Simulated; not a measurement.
## Run report: InSe, geometry relaxation (part 1 of 2)

System: InSe (R3m, 4 atoms in the cell).
Method: DFT, LDA, PAW with the program's default frozen-core files, scalar-relativistic, no spin polarisation.

The structure derives from an entry of the Crystallography Open Database. It belongs to a series of runs on one base structure; here: cell and atoms relaxed, PAW files.

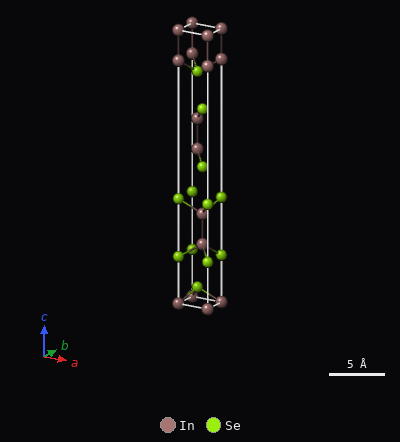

**Figure 1.** The structure as given in the input (ball-and-stick view of the cell 3 times as large as that of the calculation, set on its symmetry axes, seen slightly off an axis). Near neighbours in the crystal (not all of them lie inside the picture): In has 1 In at 2.82 Å and 3 Se at 2.63 to 2.64 Å; Se has 3 In at 2.63 to 2.64 Å.

Results in brief:

```tsv
quantity	value
outcome	converged
space group (tolerance 0.01 Å)	R3m (160)
electrons treated	58
free energy	−21682.7510 eV
Fermi energy	7.846 eV
pressure	0.00 GPa
final volume	111.21 Å³
largest force (length of the vector) at the end	0.001 eV/Å
final cell	a = 8.446 Å, b = 8.446 Å, c = 8.446 Å, α = 27.22°, β = 27.22°, γ = 27.22°
hardware	1 thread of Arm Neoverse V2, 24 GiB of memory available, shared host
wall time	86 s
peak memory	0.41 GiB
```

Input:
```yaml
crystal:
  lattice:
    - [2.0, 1.1547005384, 8.44]
    - [-2.0, 1.1547005384, 8.44]
    - [0.0, -2.3094010768, 8.44]
  atoms:
    - { symbol: In, position: [0.0, 0.0, 0.0] }
    - { symbol: In, position: [0.1114, 0.1114, 0.1114] }
    - { symbol: Se, position: [0.6165, 0.6165, 0.6165] }
    - { symbol: Se, position: [0.8281, 0.8281, 0.8281] }
kpoints:
  mp_grid: { grid: [7, 7, 7] }
scf:
  occupations: { method: fermi_dirac, width: 0.02 }
hamiltonian:
  xc: lda
  pseudopotentials: { kind: paw }
output:
  forces: true
  stress: true
relax:
  f_tol: 0.005
  max_steps: 50
  cell: {}
```

Launch command:
```bash
dft run input.yaml --threads 1 --pin off --max-ram 3072MiB --backend cpu --events-out ev --progress --plain --runs-dir out
```

Log:
```
basis.fft_grid_basis auto: the FFT boxes are laid along the combinations [[1, 0, -1], [0, 1, -1], [0, 0, 1]] of the cell's own vectors, 4.000, 4.000 and 8.750 Å long. The dense box has 27×27×60 points. Along the cell's own vectors, as sized, it would have 60×60×60, 4.94 times as many. Of the 6 symmetry operations that the crystal satisfies within crystal.symmetry.tolerance (time reversal apart; of a slab, those that keep its plane) the dense box along the cell's own vectors carries 6, and the one as laid loses 4 of those. basis.fft_grid_basis: typed keeps the cell's own vectors: state it where this run's energies or levels are differenced outside the engine with another run's, or held beside a run that keeps those vectors.
Engine: dft, aarch64-unknown-linux-gnu
Pseudopotentials: kind: paw
Pseudopotential: In, paw, valence charge 13, recommended cutoff 420 eV (normal), In.paw
Pseudopotential: Se, paw, valence charge 16, recommended cutoff 420 eV (normal), Se.paw
Functional definition: SPW92
  exchange = slater_x
  correlation = pw_c
Crystal: 4 atoms, lattice volume = 116.948 Å³
Basis set: ecut = 420 eV, 2309 PW (Γ), FFT grids on a1−a3, a2−a3, a3
Bands: 35, of which v1, the nominal top of the filled ones, is band 29 counted from 1 (28 counted from 0)
Symmetry: 6 space group operations
Space group: R3m (ITA 160), of the structure as read, at distance tolerance 4.9e-5 Å
k-points: 44 of 343 (time reversal used)
Non-local potential: In, projectors of the file, l = 0: 2, l = 1: 2, l = 2: 2, l = 3: 2
Non-local potential: Se, projectors of the file, l = 0: 2, l = 1: 2, l = 2: 3, l = 3: 1
PAW form: soft (Blöchl's): semilocal exchange-correlation on the pseudo side does not see the compensation charge
PAW frozen core: In, regenerated for the run's functional, and the local potential with it (the file was generated under x = pbe(κ = 0.804, μ = 0.2195149727645171), c = pbe(β = 0.06672455060314922))
PAW frozen core: Se, regenerated for the run's functional, and the local potential with it (the file was generated under x = pbe(κ = 0.804, μ = 0.2195149727645171), c = pbe(β = 0.06672455060314922))
PAW one-centre angular grid: In, 590 points (default); XC on 64 Gauss nodes
PAW one-centre angular grid: Se, 590 points (default); XC on 64 Gauss nodes
Initial density: superposition of atomic densities (neutral atoms: chi_scale 0, normalization atom), corrected by the library's trained network
Initial wavefunctions: pseudopotential atomic-orbital guess
Functional: x = slater, c = lda
SCF iter   1: F=—  HF=-21682.735352 eV  |F-HF|=—  |Δ(HF+E_count)|=         —  Δρ=6.81e-3  dr2=6.02e-2  ethr=1.77e-3  ⟨swp⟩=7.0  Hψ=6738  notcnv=0
preconditioner: auto → Resta (q_TF=auto, 2.427 Å⁻¹)  ε∞=3.3  [insulator: Δε(μ)=0.580 eV  Ē_g=13.814 eV  σ=0.020 eV  W_gap=1.00  n_scr=30 (ndim 8)  ℏωp=21.2 eV  f_vac=0.086  D(μ)=0.00/eV (n_scr^D=0)  ε∞_Penn≈3.3]
SCF iter   2: F=—  HF=-21682.720803 eV  |F-HF|=—  |Δ(HF+E_count)|=   1.45e-2  Δρ=2.84e-3  dr2=5.26e-3  ethr=1.04e-4  ⟨swp⟩=4.0  Hψ=3000  notcnv=0  defer=51
SCF iter   3: F=—  HF=-21682.719701 eV  |F-HF|=—  |Δ(HF+E_count)|=   1.10e-3  Δρ=9.70e-4  dr2=8.90e-4  ethr=9.07e-6  ⟨swp⟩=2.0  Hψ=2503  notcnv=0  defer=51
SCF iter   4: F=—  HF=-21682.719583 eV  |F-HF|=—  |Δ(HF+E_count)|=   1.17e-4  Δρ=2.61e-4  dr2=7.43e-5  ethr=1.53e-6  ⟨swp⟩=2.0  Hψ=1645  notcnv=0  defer=51
SCF iter   5: F=—  HF=-21682.719589 eV  |F-HF|=—  |Δ(HF+E_count)|=   5.41e-6  Δρ=4.95e-5  dr2=3.11e-6  ethr=1.28e-7  ⟨swp⟩=2.0  Hψ=1764  notcnv=0  defer=51
SCF iter   6: F=—  HF=-21682.719590 eV  |F-HF|=—  |Δ(HF+E_count)|=   1.26e-6  Δρ=9.72e-6  dr2=1.59e-7  ethr=5.37e-9  ⟨swp⟩=2.0  Hψ=1811  notcnv=0  defer=51
SCF iter   7: F=-21682.719590 eV  HF=-21682.719590 eV  |F-HF|=1.50e-9  |Δ(HF+E_count)|=   4.48e-8  Δρ=3.11e-6  dr2=1.43e-8  ethr=1.72e-10  ⟨swp⟩=4.0  Hψ=5374  notcnv=0
SCF 1 converged in 7 iterations: F = -21682.719590 eV  dr2 = 1.43e-8
  greatest PAW one-centre occupation: 1.000 electrons in one spin orbital (limit 2), on the Se atom at site 3 (counted from 0), in its partial waves of l = 2
relax step   1: F+E_penalty+E_count = -21682.71959019 eV  Δ(F+E_penalty+E_count) = +0.000e0 eV  max|allowed force component| = 2.349e-1 eV/Å  Δτ_max = 0.0000 Å  P = -1.480 GPa  Ω = 116.948 Å³  (7 SCF iters, dr2 threshold 1.00e-7 eV, accepted)
Crystal: 4 atoms, lattice volume = 110.156 Å³
Basis set: ecut = 420 eV, 2187 PW (Γ), FFT grids on a1−a3, a2−a3, a3
Initial density: handed on by an earlier stage of this run
Initial wavefunctions: those handed on with the density
iter 1 solved again at ethr=2.80e-4 eV; its pass at ethr=3.10e-3 eV (dr2=1.63e-1 eV) is discarded
SCF iter   1: F=—  HF=-21682.685261 eV  |F-HF|=—  |Δ(HF+E_count)|=         —  Δρ=7.64e-3  dr2=1.67e-1  ethr=2.80e-4  ⟨swp⟩=1.6  Hψ=7798  notcnv=0
preconditioner: auto → Resta (q_TF=auto, 2.452 Å⁻¹)  ε∞=3.4  [insulator: Δε(μ)=0.864 eV  Ē_g=14.151 eV  σ=0.020 eV  W_gap=1.00  n_scr=30 (ndim 8)  ℏωp=21.8 eV  f_vac=0.053  D(μ)=0.00/eV (n_scr^D=0)  ε∞_Penn≈3.4]
SCF iter   2: F=—  HF=-21682.650081 eV  |F-HF|=—  |Δ(HF+E_count)|=   3.52e-2  Δρ=2.30e-3  dr2=4.38e-3  ethr=2.80e-4  ⟨swp⟩=3.0  Hψ=2808  notcnv=0
SCF iter   3: F=—  HF=-21682.648805 eV  |F-HF|=—  |Δ(HF+E_count)|=   1.28e-3  Δρ=1.00e-3  dr2=8.21e-4  ethr=7.54e-6  ⟨swp⟩=2.0  Hψ=3215  notcnv=0  defer=23
SCF iter   4: F=—  HF=-21682.648727 eV  |F-HF|=—  |Δ(HF+E_count)|=   7.75e-5  Δρ=3.16e-4  dr2=1.08e-4  ethr=1.42e-6  ⟨swp⟩=2.1  Hψ=2497  notcnv=0  defer=23
SCF iter   5: F=—  HF=-21682.648730 eV  |F-HF|=—  |Δ(HF+E_count)|=   2.69e-6  Δρ=7.82e-5  dr2=9.30e-6  ethr=1.87e-7  ⟨swp⟩=2.0  Hψ=2793  notcnv=0  defer=23
SCF iter   6: F=—  HF=-21682.648730 eV  |F-HF|=—  |Δ(HF+E_count)|=   4.88e-7  Δρ=2.42e-5  dr2=8.83e-7  ethr=1.60e-8  ⟨swp⟩=2.2  Hψ=2764  notcnv=0  defer=23
SCF iter   7: F=-21682.648730 eV  HF=-21682.648730 eV  |F-HF|=1.51e-8  |Δ(HF+E_count)|=   3.23e-7  Δρ=7.66e-6  dr2=6.78e-8  ethr=6.90e-10  ⟨swp⟩=4.2  Hψ=5017  notcnv=0
SCF 2 converged in 7 iterations: F = -21682.648730 eV  dr2 = 6.78e-8
relax step   2: F+E_penalty+E_count = -21682.64873004 eV  Δ(F+E_penalty+E_count) = +7.086e-2 eV  max|allowed force component| = 1.226e0 eV/Å  Δτ_max = 0.0862 Å  P = +1.864 GPa  Ω = 110.156 Å³  energy of the carried Pulay correction = +1.159e-3 eV  (7 SCF iters, dr2 threshold 4.00e-7 eV, rejected (line search))
Crystal: 4 atoms, lattice volume = 113.645 Å³
Basis set: ecut = 420 eV, 2259 PW (Γ), FFT grids on a1−a3, a2−a3, a3
iter 1 solved again at ethr=1.42e-4 eV; its pass at ethr=3.10e-3 eV (dr2=8.25e-2 eV) is discarded
SCF iter   1: F=—  HF=-21682.766658 eV  |F-HF|=—  |Δ(HF+E_count)|=         —  Δρ=6.88e-3  dr2=8.42e-2  ethr=1.42e-4  ⟨swp⟩=1.8  Hψ=7848  notcnv=0
preconditioner: auto → Resta (q_TF=auto, 2.439 Å⁻¹)  ε∞=3.4  [insulator: Δε(μ)=0.623 eV  Ē_g=13.960 eV  σ=0.020 eV  W_gap=1.00  n_scr=30 (ndim 8)  ℏωp=21.5 eV  f_vac=0.072  D(μ)=0.00/eV (n_scr^D=0)  ε∞_Penn≈3.4]
SCF iter   2: F=—  HF=-21682.745827 eV  |F-HF|=—  |Δ(HF+E_count)|=   2.08e-2  Δρ=2.27e-3  dr2=3.88e-3  ethr=1.42e-4  ⟨swp⟩=3.0  Hψ=2777  notcnv=0
SCF iter   3: F=—  HF=-21682.744745 eV  |F-HF|=—  |Δ(HF+E_count)|=   1.08e-3  Δρ=7.84e-4  dr2=4.51e-4  ethr=6.68e-6  ⟨swp⟩=2.0  Hψ=2640  notcnv=0
SCF iter   4: F=—  HF=-21682.744762 eV  |F-HF|=—  |Δ(HF+E_count)|=   1.75e-5  Δρ=2.52e-4  dr2=5.79e-5  ethr=7.78e-7  ⟨swp⟩=2.0  Hψ=2688  notcnv=0
SCF iter   5: F=—  HF=-21682.744783 eV  |F-HF|=—  |Δ(HF+E_count)|=   2.01e-5  Δρ=5.87e-5  dr2=4.50e-6  ethr=9.98e-8  ⟨swp⟩=2.0  Hψ=2816  notcnv=0
SCF iter   6: F=—  HF=-21682.744781 eV  |F-HF|=—  |Δ(HF+E_count)|=   1.50e-6  Δρ=1.66e-5  dr2=5.19e-7  ethr=7.76e-9  ⟨swp⟩=2.0  Hψ=2816  notcnv=0
SCF iter   7: F=—  HF=-21682.744781 eV  |F-HF|=—  |Δ(HF+E_count)|=   1.39e-7  Δρ=6.55e-6  dr2=6.22e-8  ethr=8.95e-10  ⟨swp⟩=3.0  Hψ=2822  notcnv=0
SCF iter   8: F=—  HF=-21682.744781 eV  |F-HF|=—  |Δ(HF+E_count)|=   1.53e-8  Δρ=1.29e-6  dr2=2.24e-9  ethr=1.07e-10  ⟨swp⟩=2.0  Hψ=2304  notcnv=0
SCF iter   9: F=—  HF=-21682.744781 eV  |F-HF|=—  |Δ(HF+E_count)|=  1.53e-10  Δρ=3.96e-7  dr2=1.99e-10  ethr=3.87e-12  ⟨swp⟩=2.1  Hψ=2582  notcnv=0
SCF iter  10: F=-21682.744781 eV  HF=-21682.744781 eV  |F-HF|=2.55e-11  |Δ(HF+E_count)|=  2.55e-11  Δρ=1.13e-7  dr2=2.52e-11  ethr=1.00e-12  ⟨swp⟩=4.8  Hψ=5647  notcnv=0
SCF 3 converged in 10 iterations: F = -21682.744781 eV  dr2 = 2.52e-11
relax step   3: F+E_penalty+E_count = -21682.74478125 eV  Δ(F+E_penalty+E_count) = -2.519e-2 eV  max|allowed force component| = 1.027e-1 eV/Å  Δτ_max = 0.0155 Å  P = -0.418 GPa  Ω = 113.645 Å³  energy of the carried Pulay correction = +5.551e-4 eV  (10 SCF iters, accepted)
Crystal: 4 atoms, lattice volume = 110.556 Å³
Basis set: ecut = 420 eV, 2175 PW (Γ), FFT grids on a1−a3, a2−a3, a3
iter 1 solved again at ethr=5.17e-5 eV; its pass at ethr=3.10e-3 eV (dr2=3.00e-2 eV) is discarded
SCF iter   1: F=—  HF=-21682.758426 eV  |F-HF|=—  |Δ(HF+E_count)|=         —  Δρ=3.84e-3  dr2=2.96e-2  ethr=5.17e-5  ⟨swp⟩=2.2  Hψ=9053  notcnv=0
preconditioner: auto → Resta (q_TF=auto, 2.450 Å⁻¹)  ε∞=3.4  [insulator: Δε(μ)=0.635 eV  Ē_g=14.014 eV  σ=0.020 eV  W_gap=1.00  n_scr=30 (ndim 8)  ℏωp=21.8 eV  f_vac=0.051  D(μ)=0.00/eV (n_scr^D=0)  ε∞_Penn≈3.4]
SCF iter   2: F=—  HF=-21682.751619 eV  |F-HF|=—  |Δ(HF+E_count)|=   6.81e-3  Δρ=1.68e-3  dr2=1.75e-3  ethr=5.11e-5  ⟨swp⟩=3.0  Hψ=2185  notcnv=0
SCF iter   3: F=—  HF=-21682.751135 eV  |F-HF|=—  |Δ(HF+E_count)|=   4.84e-4  Δρ=6.20e-4  dr2=2.61e-4  ethr=3.02e-6  ⟨swp⟩=2.0  Hψ=2895  notcnv=0
SCF iter   4: F=—  HF=-21682.751138 eV  |F-HF|=—  |Δ(HF+E_count)|=   2.92e-6  Δρ=1.57e-4  dr2=2.91e-5  ethr=4.49e-7  ⟨swp⟩=2.0  Hψ=3046  notcnv=0
SCF iter   5: F=—  HF=-21682.751142 eV  |F-HF|=—  |Δ(HF+E_count)|=   3.78e-6  Δρ=5.04e-5  dr2=3.14e-6  ethr=5.01e-8  ⟨swp⟩=2.0  Hψ=2816  notcnv=0
SCF iter   6: F=-21682.751142 eV  HF=-21682.751142 eV  |F-HF|=1.46e-7  |Δ(HF+E_count)|=   8.69e-8  Δρ=1.30e-5  dr2=3.12e-7  ethr=6.90e-10  ⟨swp⟩=4.6  Hψ=5576  notcnv=0
SCF 4 converged in 6 iterations: F = -21682.751142 eV  dr2 = 3.12e-7
relax step   4: F+E_penalty+E_count = -21682.75114177 eV  Δ(F+E_penalty+E_count) = -6.361e-3 eV  max|allowed force component| = 5.159e-2 eV/Å  Δτ_max = 0.0528 Å  P = +0.144 GPa  Ω = 110.556 Å³  energy of the carried Pulay correction = +1.089e-3 eV  (6 SCF iters, dr2 threshold 4.00e-7 eV, accepted)
Crystal: 4 atoms, lattice volume = 111.255 Å³
Basis set: ecut = 420 eV, 2193 PW (Γ), FFT grids on a1−a3, a2−a3, a3
iter 1 solved again at ethr=5.17e-6 eV; its pass at ethr=3.10e-3 eV (dr2=3.00e-3 eV) is discarded
SCF iter   1: F=—  HF=-21682.752504 eV  |F-HF|=—  |Δ(HF+E_count)|=         —  Δρ=1.06e-3  dr2=2.97e-3  ethr=5.17e-6  ⟨swp⟩=2.2  Hψ=7543  notcnv=0
preconditioner: auto → Resta (q_TF=auto, 2.448 Å⁻¹)  ε∞=3.4  [insulator: Δε(μ)=0.635 eV  Ē_g=13.982 eV  σ=0.020 eV  W_gap=1.00  n_scr=30 (ndim 8)  ℏωp=21.7 eV  f_vac=0.058  D(μ)=0.00/eV (n_scr^D=0)  ε∞_Penn≈3.4]
SCF iter   2: F=—  HF=-21682.751825 eV  |F-HF|=—  |Δ(HF+E_count)|=   6.80e-4  Δρ=4.19e-4  dr2=1.72e-4  ethr=5.12e-6  ⟨swp⟩=2.0  Hψ=2008  notcnv=0
SCF iter   3: F=—  HF=-21682.751775 eV  |F-HF|=—  |Δ(HF+E_count)|=   5.01e-5  Δρ=1.55e-4  dr2=2.61e-5  ethr=2.97e-7  ⟨swp⟩=2.0  Hψ=2648  notcnv=0
SCF iter   4: F=—  HF=-21682.751773 eV  |F-HF|=—  |Δ(HF+E_count)|=   1.22e-6  Δρ=4.70e-5  dr2=3.09e-6  ethr=4.49e-8  ⟨swp⟩=2.0  Hψ=2816  notcnv=0
SCF iter   5: F=—  HF=-21682.751773 eV  |F-HF|=—  |Δ(HF+E_count)|=   8.96e-8  Δρ=1.53e-5  dr2=3.09e-7  ethr=5.33e-9  ⟨swp⟩=2.0  Hψ=2816  notcnv=0
SCF iter   6: F=-21682.751773 eV  HF=-21682.751773 eV  |F-HF|=1.13e-8  |Δ(HF+E_count)|=   6.36e-8  Δρ=3.79e-6  dr2=2.31e-8  ethr=2.87e-10  ⟨swp⟩=4.0  Hψ=5545  notcnv=0
SCF 5 converged in 6 iterations: F = -21682.751773 eV  dr2 = 2.31e-8
relax step   5: F+E_penalty+E_count = -21682.75177321 eV  Δ(F+E_penalty+E_count) = -6.314e-4 eV  max|allowed force component| = 1.964e-2 eV/Å  Δτ_max = 0.0141 Å  P = +0.073 GPa  Ω = 111.255 Å³  energy of the carried Pulay correction = +9.668e-4 eV  (6 SCF iters, dr2 threshold 1.66e-7 eV, accepted)
Crystal: 4 atoms, lattice volume = 111.213 Å³
iter 1 solved again at ethr=2.86e-7 eV; its pass at ethr=3.10e-3 eV (dr2=1.66e-4 eV) is discarded
```
